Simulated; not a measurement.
# Charge state −1 of I_O in SrO (Fm-3m), part 2 of 2

One charge state (−1) of a substitutional impurity in SrO (Fm-3m), run in a cell of 54 host atoms with 1 O taken out and 1 I put in.

Plane-wave PAW DFT, r2SCAN; relaxation and single points of a defect supercell at fixed charge in a uniform background.

So far: Starting point; Relaxing the atoms, r2SCAN.

## Step 2: Relaxing the atoms, r2SCAN (continued)

Level of this step: plane-wave PAW DFT, r2SCAN; relaxation of all atoms of a defect supercell at fixed charge in a uniform background; PAW set soft_1.

Relaxation path:

```
step  energy less that of the first step (eV)  largest force component (eV/Å)
   1                                   0.0000                          7.9655
   2                                  -4.5407                          2.6482
   3                                  -5.7745                          0.7875
   4                                  -6.0679                          0.3572
   5                                  -5.8443                          0.8798
   6                                  -6.1187                          0.0676
   7                                  -6.1233                          0.0401
   8                                  -6.1242                          0.0644
   9                                  -6.1286                          0.0285
  10                                  -6.1305                          0.0168
```

Relaxation step 5 was tried and not accepted.

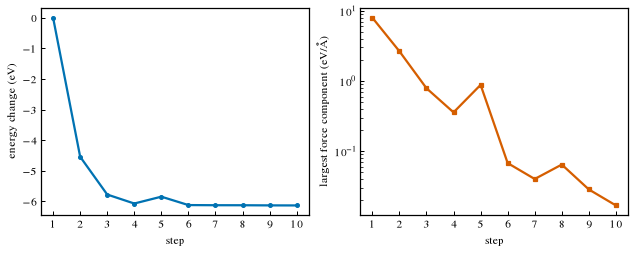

Energy and largest force along the relaxation.

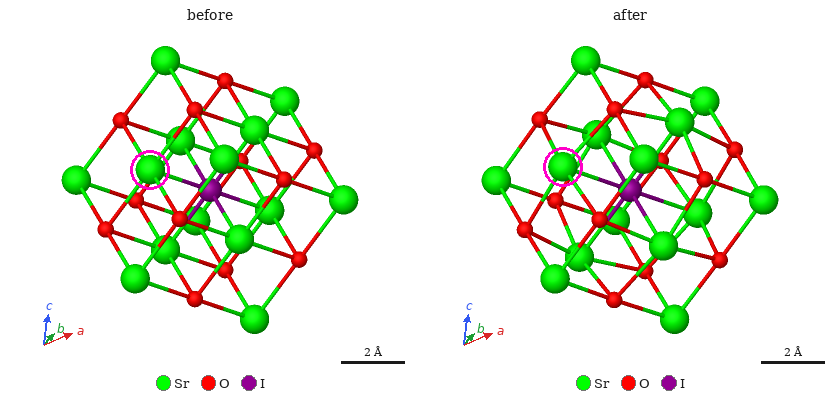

Before and after: the atoms that start within 5 Å of the centre. Sr27, which moves most, is ringed if it is among them.

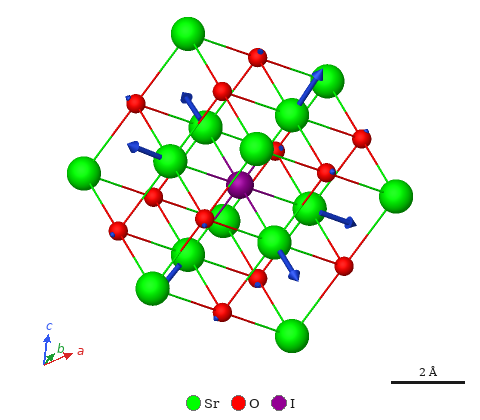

Displacements in the relaxation from the typed sites near the centre, exaggerated, the mean shift taken out; the longest in the cell stands for 0.33 Å.

The atoms that moved most (Å, from the sites as typed, ahead of the random displacement, the mean shift of all atoms taken out):

```
atom      dx      dy      dz  length
Sr27  -0.003   0.017  -0.326   0.327
Sr49  -0.018   0.004   0.326   0.327
Sr33   0.324  -0.013   0.004   0.325
Sr43  -0.324  -0.007   0.018   0.324
Sr45   0.008   0.322  -0.016   0.323
Sr31   0.012  -0.323  -0.005   0.323
  O2   0.012  -0.014   0.086   0.088
 O30   0.013  -0.012  -0.086   0.088
```

The largest force component ends at 0.0168 eV/Å, within the tolerance of 0.02 eV/Å. The energy fell by 6.13 eV, counted from the randomly displaced start.

Neighbours of I52 at the end:

```
atom  distance (Å)
Sr31         2.903
Sr45         2.903
Sr33         2.904
Sr43         2.905
Sr27         2.906
Sr49         2.907
 O22         3.662
 O48         3.664
 O14         3.666
 O40         3.668
 O46         3.669
 O34         3.670
 O16         3.670
 O50         3.674
 O54         3.674
 O36         3.683
```

## Step 3: Single point

The relaxed structure is kept and the sampling changed to a 2×2×2 shifted mesh. This run also reports how far each state near the gap is spread.

The sampling is now a 2×2×2 shifted mesh.

The input, qm1.point/input.yaml:

```yaml
crystal:
  checkpoint: "../qm1.relax.run"
  host: checkpoint
total_charge: -1
basis:
  ecutwfc: 500
  xc_grid: 2
hamiltonian:
  xc: r2scan
  pseudopotentials: { kind: paw, paw: { folder: soft_1 } }
kpoints:
  mp_grid: { grid: [2, 2, 2], shift: [0.5, 0.5, 0.5] }
scf:
  occupations: { method: fermi_dirac, width: 0.01 }
  max_iter: 100
output:
  forces: true
  eigenvalues: true
  charged_corrections:
    epsilon: 3.86
    static_epsilon: 21.43
    defect_position: [0.666667, 0.666667, 0.333333]
  eigenstates: { localisation: true }
  populations: true
  band_densities: [{ bands: [v1, v1] }, { bands: [c1, c1] }]
  write_density: true
  write_potential: true
  volumetric_format: npy
checkpoint:
  read: "../qm1.relax.run"
  write: "../qm1.point.run"
  compress: false
  write_wavefunctions: false
  write_every: 100000
```

Launch:

```sh
dft run input.yaml --threads 4 --pin off --max-ram 15073MiB --backend cpu --events-out ev --progress --plain --runs-dir out
```

Numbers of over 12 decimals in the logs are rounded to 6 here.

The program printed:

```text
[...]
crystal.checkpoint: the structure is that of <dir>, a `relax` run, at its step 10: its result, under r2scan at a charge of -1 e; 54 atoms read, 0 with a starting moment; crystal.structure_sha256 for this input is
[...]
Crystal: 54 atoms, lattice volume = 927.516 Å³
Basis set: ecut = 500 eV, 23505 PW (Γ), exchange–correlation on 160×160×160 points (8 copies of the dense FFT grid, shifted against one another)
Bands: 276, of which v1, the nominal top of the filled ones, is band 222 counted from 1 (221 counted from 0)
Symmetry: 1 space group operations
[...]
k-points: 4 of 8 (time reversal used)
[...]
Stability of the state it starts from, as read at its close in the unpolarized treatment: not read negative (Ritz values of 1 − χ₀K, real part plus size of imaginary part, from 1.0 to 1.7, by its mixing steps under no symmetry)
[...]
SCF iter   7: F=-118373.461115 eV  HF=-118373.461115 eV  |F-HF|=2.43e-8  |Δ(HF+E_count)|=   5.58e-7  Δρ=3.10e-6  dr2=5.45e-8  dr2_τ=1.21e-8  ethr=2.25e-11  ⟨swp⟩=20.8  Hψ=12330  notcnv=0
SCF 1 converged in 7 iterations: F = -118373.461115 eV  dr2 = 5.45e-8
[...]
SCF converged after 7 iterations
Free energy (F): -118373.461115 eV
[...]
Internal energy: -118373.458929 eV  (E = F + TS)
E sigma→0 (E₀):  -118373.460022 eV
Entropy (-TS):   -0.002186 eV (-0.040 meV/atom)
Fermi energy:    11.959171 eV
[...]
--- Forces (eV/Å), atoms counted from 1 ---
  atom   1  Sr     0.02236029    -0.10698816     0.05617271
  atom   2  O     -0.04938836     0.06149834    -0.04312865
  [... 11 atoms left out ...]
  atom  14  O     -0.00443879    -0.01712364     0.02966114
  [... 7 atoms left out ...]
  atom  22  O      0.02736771    -0.02097243    -0.00506065
  [... 4 atoms left out ...]
  atom  27  Sr     0.03202957    -0.11175902     0.11373445
  [... 3 atoms left out ...]
  atom  31  Sr    -0.08355878     0.04067828     0.04085257
  [... 1 atom left out ...]
  atom  33  Sr    -0.06740005     0.08916084    -0.03410842
  [... 6 atoms left out ...]
  atom  40  O      0.06630206    -0.04819952    -0.00940370
  [... 2 atoms left out ...]
  atom  43  Sr     0.06758554     0.06153489    -0.12015415
  [... 1 atom left out ...]
  atom  45  Sr    -0.06175686    -0.03962682     0.11290073
  [... 3 atoms left out ...]
  atom  49  Sr     0.11900910    -0.04005659    -0.11530707
  [... 2 atoms left out ...]
  atom  52  I     -0.00505108     0.00255724     0.00318825
  [... 2 atoms left out ...]
  max |Σ_I F_I| component: 3.58e-3 eV/Å
--- Charged-cell corrections in eV (Makov–Payne, q = -1.000 e, ε = 3.860 of the electrons, 21.430 with the ions) ---
[...]
E_corr1          = +0.552417  (monopole, q²α_M/2εL)
  F Makov-Payne    = n/a  (the rows are of the electrons' constant alone; dft place-levels tells what screens the charge)
[...]
--- Band table (eV) ---
[...]
[... further k-points left out ...]
--- Löwdin populations: 54 sites ---
  site symbol       q [e]
     0     Sr      8.3282
     1      O      7.3859
  [... 11 atoms left out ...]
    13      O      7.3744
  [... 7 atoms left out ...]
    21      O      7.3743
  [... 4 atoms left out ...]
    26     Sr      8.3299
  [... 3 atoms left out ...]
    30     Sr      8.3299
  [... 1 atom left out ...]
    32     Sr      8.3299
  [... 6 atoms left out ...]
    39      O      7.3712
  [... 2 atoms left out ...]
    42     Sr      8.3299
  [... 1 atom left out ...]
    44     Sr      8.3299
  [... 3 atoms left out ...]
    48     Sr      8.3300
  [... 2 atoms left out ...]
    51      I     17.5593
  [... 2 atoms left out ...]
  spilling = 0.022033 (of n_electrons = 444.000000)
--- Band densities, each state counted as filled ---
  window                                       electrons  max residual (eV)  cut levels
  bands: [v1, v1]                               2.000000             4.0e-9           0
  bands: [c1, c1]                               2.000000             2.1e-4           0
```

Run time: 56 s. Hardware: 4 threads of Intel Xeon 6975P-C (Granite Rapids), shared host; peak memory 5.9 GiB.

Under r2SCAN at a 2×2×2 shifted mesh the largest force component on this structure is 0.12 eV/Å, so it isn't at rest in these settings.

From eigenstates.tsv, first k-point; energies on the run's zero. The participation number counts the atoms that a state is spread over, of 54; bands count from 0.

```
spin  band  energy (eV)  occupation  participation  largest share on  share
both   216        7.712        2.00           19.0               O42   0.09
both   217        7.719        2.00           20.4                O6   0.10
both   218        7.726        2.00           19.9                O6   0.10
both   219        7.798        2.00           20.4               O42   0.07
both   220        7.800        2.00           20.4               O18   0.07
both   221       11.931        1.89           47.5              Sr49   0.03
both   222       11.987        0.11           48.2               I52   0.03
both   223       12.094        0.00           43.8               I52   0.06
both   224       12.387        0.00           45.3               I52   0.04
both   225       12.424        0.00           45.8               I52   0.04
both   226       12.726        0.00           47.1              Sr29   0.03
```

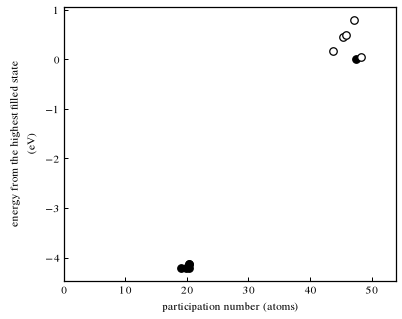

States next to the filling edge at the first k-point: energy against spread. Filled marks are occupied, open marks empty.

Under r2SCAN at the first k-point of a 2×2×2 shifted mesh, the highest filled state is spread over 48 of 54 atoms, and the lowest empty one, 0.06 eV above it, is spread over 48 of 54 atoms.

Löwdin populations of the atoms near the centre, and their excess over far atoms of the same element, which can also hold differences between inequivalent host sites (the log counts sites from 0):

```
atom  distance from the centre (Å)  electrons  excess
 I52                          0.01     17.559       -
Sr31                          2.90      8.330   0.002
Sr49                          2.90      8.330   0.002
Sr43                          2.90      8.330   0.002
Sr33                          2.91      8.330   0.002
Sr45                          2.91      8.330   0.002
Sr27                          2.91      8.330   0.002
 O14                          3.66      7.374  -0.004
```

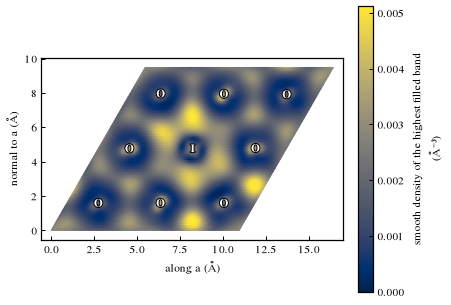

Smooth density of the highest filled band in the ac plane at fractional y = 0.667, through the centre, with atoms of O and I within 0.45 Å of it.

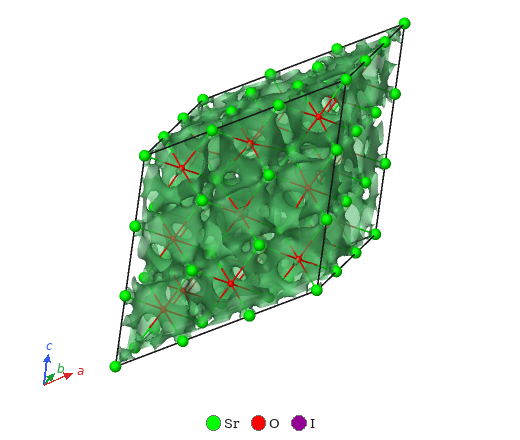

Surface of smooth density of the highest filled band = 0.0022 Å⁻³, which holds about 70 % of the integral of its size. Bonds to atoms that aren't drawn are left out.

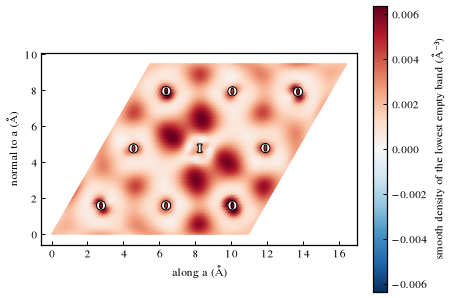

Smooth density of the lowest empty band in the ac plane at fractional y = 0.667, through the centre, with atoms of O and I within 0.45 Å of it.

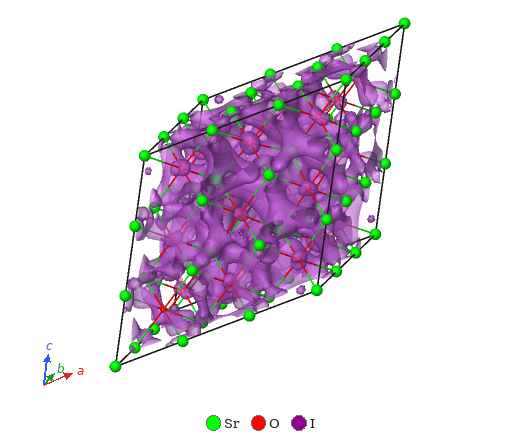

Surface of smooth density of the lowest empty band = 0.003 Å⁻³, which holds about 50 % of the integral of its size. Bonds to atoms that aren't drawn are left out.

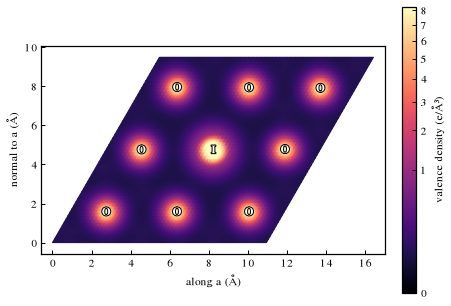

Valence density in the ac plane at fractional y = 0.667, through the centre, with atoms of O and I within 0.45 Å of it. It is the smooth field of the valence electrons, not physical close to the nuclei. The colour scale is stretched toward low values.

From the caveats of place-levels on the r2SCAN run of this state at a 2×2×2 shifted mesh, each cut to its opening words:

- charge −1: it parts from the run at its places by a charge that spreads by about 3.7 Å along one vector (1.5 Å or more is wide), by its potential at epsilon 3.86, taken [...]
- charge −1: a band-filling correction moves a carrier to the host's band edge, which changes its energy by -0.129 eV
- charge −1: its alignment with the host at atomic sites is doubtful: the cell is too small to show whether the defect's potential has decayed: take a larger one
- charge −1: the host's ions (past the first shell or, of a walk that freed a part, those that it held) aren't shown at rest: they stand up to 0.088 Å off their sites, 0.77 [...]

## Step 4: What came out

```
charge                                                                 : −1
total moment                                                           : none, the run has no spin polarisation
energy gained in the first finished relaxation of this state as set up : 6.13 eV, from the randomly displaced start
largest displacement from the ideal sites                              : 0.33 Å
neighbours of I52                                                      : Sr 2.90, Sr 2.90, Sr 2.90, Sr 2.90, Sr 2.91, Sr 2.91 Å
move of I52 off its site                                               : 0.00 Å
highest filled state at the first k-point                              : spread over 48 of 54 atoms
lowest empty state at the first k-point                                : 0.06 eV above it, spread over 48 of 54 atoms
```

At charge −1 the cell relaxes by 6.13 eV from its start (a figure that depends in part on that start) in its first finished relaxation; after the last one (r2SCAN) atoms stand up to 0.33 Å from the ideal sites; at the first k-point the highest filled state is spread over 48 of 54 atoms and the lowest empty one lies 0.06 eV above it. place-levels (r2SCAN) holds charge −1 at 0 μB (lowest) and 2 μB (0.34 eV over the lowest), and puts (0/−1) at 3.85 eV (with band filling) above the valence top, with a gap of 3.80 eV. The energy fell by 6.131 eV from the randomly displaced start; against the sites as typed, Sr27 ends farthest off, by 0.33 Å, once the mean shift is taken out. Against a neutral run at the same places, place-levels reads the difference in charge as wide (3.72 Å where it is widest against the cell, wide from 1.55 Å); the carrier so read can be that of either run. Under r2SCAN at a 2×2×2 shifted mesh, the place-levels run that reads this state adds a band-filling term of -0.13 eV, which it does where it finds carriers beyond a band edge of the host. What this leaves open: r2SCAN makes the gap too small and tends to spread out bound carriers; spin–orbit coupling, which can matter with heavy atoms, is left out; force components of up to 0.12 eV/Å remain in a run at the final settings.

[Logs are printed without paths, hosts, clocks, repeated set-up lines and the standing remarks that a program may print on its own settings, such as how far it seeks lower states.]

[Hosts, paths, dates, database ids (printed as entryN), source tags and the programs' standing remarks are cut or masked in the printed files.]

[A defect's name tells the site on which it was built; relaxed atoms can leave that site.]

[For some hosts the program warned that the k-mesh of the response run may be too coarse for force constants and the static dielectric constant; such warnings are not shown here.]
